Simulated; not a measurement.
**Run report: Si₁₆C, geometry relaxation (part 1 of 5)**

The run: geometry relaxation of Si₁₆C (slab, 17 atoms in the cell). Method and program: DFT PBE, scalar-relativistic, plane waves, PAW, PAW set soft_1, spin-polarised.

The structure derives from a Materials Project entry. The input holds or restrains some coordinates. Forces given for the steps count only the free coordinates. Figures and captions count atoms from 1; the log counts them from 0 in places.

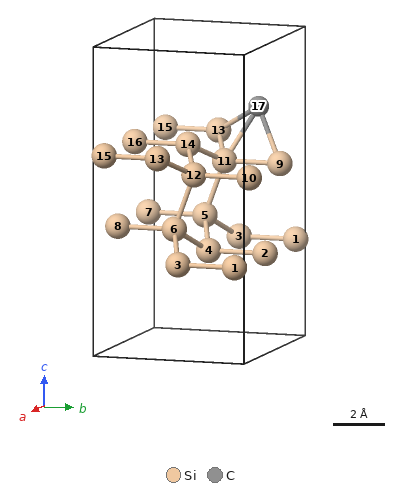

Figure 1. The structure as given in the input (ball-and-stick view of the cell of the calculation, with the vacuum cut short, seen slightly off an axis; atoms are numbered from 1 in the order of the input). An atom can appear more than once, as a periodic image. Near neighbours in the periodic cell (some may lie outside the picture): Si has 3 Si at 2.24 to 2.38 Å; Si has 4 Si at 2.31 to 2.38 Å; Si has 1 C at 2.51 to 2.57 Å and 4 Si at 2.31 to 2.38 Å; Si has 1 C at 2.69 to 2.78 Å and 3 Si at 2.24 to 2.31 Å; C has 4 Si at 2.51 to 2.78 Å.

**The input**
```yaml
crystal:
  lattice:
    - [7.7021643869, 0.0, 0.0]
    - [0.0, 6.3646811531, 0.0]
    - [0.0, 0.0, 19.7525434939]
  atoms:
    - { symbol: Si, position: [0.0, 0.9370679262, 0.202505566] }
    - { symbol: Si, position: [0.5, 0.9370679262, 0.202505566] }
    - { symbol: Si, position: [0.0, 0.5629320738, 0.202505566] }
    - { symbol: Si, position: [0.5, 0.5629320738, 0.202505566] }
    - { symbol: Si, position: [0.25, 0.4370679262, 0.2587875163] }
    - { symbol: Si, position: [0.75, 0.4370679262, 0.2587875163] }
    - { symbol: Si, position: [0.25, 0.0629320738, 0.2587875163] }
    - { symbol: Si, position: [0.75, 0.0629320738, 0.2587875163] }
    - { symbol: Si, position: [0.25, 0.9333044689, 0.3720589473] }
    - { symbol: Si, position: [0.75, 0.9333044689, 0.3720589473] }
    - { symbol: Si, position: [0.25, 0.5666955311, 0.3720589473] }
    - { symbol: Si, position: [0.75, 0.5666955311, 0.3720589473] }
    - { symbol: Si, position: [0.0, 0.4259907553, 0.4177964978] }
    - { symbol: Si, position: [0.5, 0.4259907553, 0.4177964978] }
    - { symbol: Si, position: [0.0, 0.0740092447, 0.4177964978] }
    - { symbol: Si, position: [0.5, 0.0740092447, 0.4177964978] }
    - { symbol: C, position: [0.1666666667, 0.7593240886, 0.4815857511], spin: 2.0 }
basis:
  ecutwfc: 420
kpoints:
  mp_grid: { grid: [4, 4, 1] }
hamiltonian:
  xc: pbe
  pseudopotentials: { kind: paw, paw: { folder: soft_1 } }
scf:
  occupations: { method: gaussian, width: 0.05 }
output:
  forces: true
  eigenvalues: true
  populations: true
  write_density: true
  write_potential: true
  elf: true
  volumetric_format: npy
magnetization:
  spin_polarized: true
relax:
  adjacent_minimum: "off"
  f_tol: 0.025
  max_steps: 16
  constraints:
    - { sites: [0, 1, 2, 3, 4, 5, 6, 7, 8, 9, 10, 11, 12, 13, 14, 15] }
    - { sites: [16], fix: xy }
efield:
  axis: 3
  dipole_correction: true
  ramp_width: 0.04
```

Hardware: 4 threads of Arm Neoverse V2, 24 GiB of memory available, shared host.

Run as:
```bash
dft run input.yaml --threads 4 --pin off --max-ram 12288MiB --backend cpu --events-out ev --progress --plain --runs-dir out
```

**Output**
```
Engine: dft, aarch64-unknown-linux-gnu
Pseudopotentials: kind: paw
Pseudopotential: Si, paw, valence charge 4, recommended cutoff 420 eV (normal), [file]
Pseudopotential: C, paw, valence charge 4, recommended cutoff 420 eV (normal), [file]
Functional definition: PBE
  parameter kappa = 0.804
  parameter beta = 0.06672455060314922
  exchange = pbe_x(kappa = kappa, mu = beta*pi^2/3)
  correlation = pbe_c(beta = beta)
Crystal: 17 atoms, lattice volume = 968.306 Å³
Basis set: ecut = 420 eV, 18943 PW (Γ), exchange–correlation on 108×90×270 points (8 copies of the dense FFT grid, shifted against one another)
Bands: 52, of which v1, the nominal top of the filled ones, is band 34 counted from 1 (33 counted from 0)
Symmetry: 1 space group operations
k-points: 10 of 16 (time reversal used)
Non-local potential: Si, projectors of the file, l = 0: 2, l = 1: 2, l = 2: 1
Non-local potential: C, projectors of the file, l = 0: 2, l = 1: 2, l = 2: 1
PAW form: soft (Blöchl's): semilocal exchange-correlation on the pseudo side does not see the compensation charge
PAW one-centre angular grid: Si, 110 points (default); XC on 64 Gauss nodes
PAW one-centre angular grid: C, 110 points (default); XC on 64 Gauss nodes
Initial density: superposition of atomic densities (neutral atoms: chi_scale 0, normalization atom)
Starting moments: Σ|m| = 2 μB on 1 of 17 sites
Initial wavefunctions: pseudopotential atomic-orbital guess
Functional: x = pbe(κ = 0.804, μ = 0.2195149727645171), c = pbe(β = 0.06672455060314922)
```

The PBE relaxation behind this (17 atoms in its input) took 9.5 min (wall time) on 4 threads of Arm Neoverse V2. The machine was shared with other jobs. The program was a development build.
